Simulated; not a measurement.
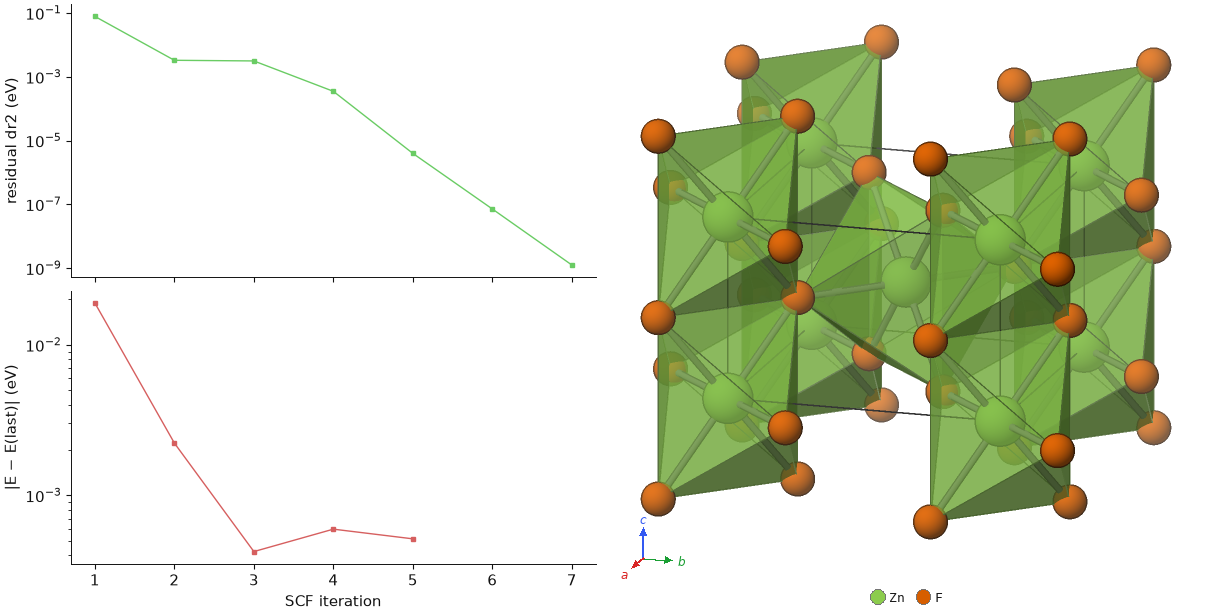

Beside the plot: the structure in its conventional cell.

The plot shows the SCF iterations of a calculation: density residual dr2, distance of the Harris–Foulkes energy from its last value. Energy differences below 3 × 10⁻⁶ eV aren't drawn. The starting density is a sum of atomic densities corrected by a trained network.

ZnF₂ (6 atoms in the cell), run with an electronic-structure code.

```
crystal:
  lattice:
    - [3.83999298, 0.0, 0.0]
    - [0.0, 3.83999298, 0.0]
    - [0.0, 0.0, 2.54048996]
  atoms:
    - { symbol: Zn, position: [0.0, 0.0, 0.0] }
    - { symbol: Zn, position: [0.5, 0.5, 0.5] }
    - { symbol: F, position: [0.3043824408, 0.3043824408, 0.0] }
    - { symbol: F, position: [0.1956175592, 0.8043824408, 0.5] }
    - { symbol: F, position: [0.6956175592, 0.6956175592, 0.0] }
    - { symbol: F, position: [0.8043824408, 0.1956175592, 0.5] }
basis:
  ecutwfc: 420
  ecutrho_ratio: 4
kpoints:
  mp_grid: { grid: [6, 6, 10] }
hamiltonian:
  xc: pbe
scf:
  occupations: { method: gaussian, width: 0.05 }
  max_iter: 80
output:
  forces: true
  stress: true
```

Command:
```bash
dft run input.yaml --threads 4 --pin off --max-ram 7168MiB --backend cpu --events-out ev --progress --plain --runs-dir out
```

Q: Was self-consistency reached?

A: It converged, after 7 iterations. The residual falls almost steadily, with no more than small rises or pauses.

Q: Is anything amiss with this input?

A: The input holds a fault (a lattice far too small). The SCF closed all the same, which doesn't make the results meaningful for the real system.

Timing: the run behind this (6 atoms in its input) took 1.1 s of wall time on 4 threads of Arm Neoverse V2, with a peak memory of 0.35 GiB. The host was shared with other jobs. The program was a development build.
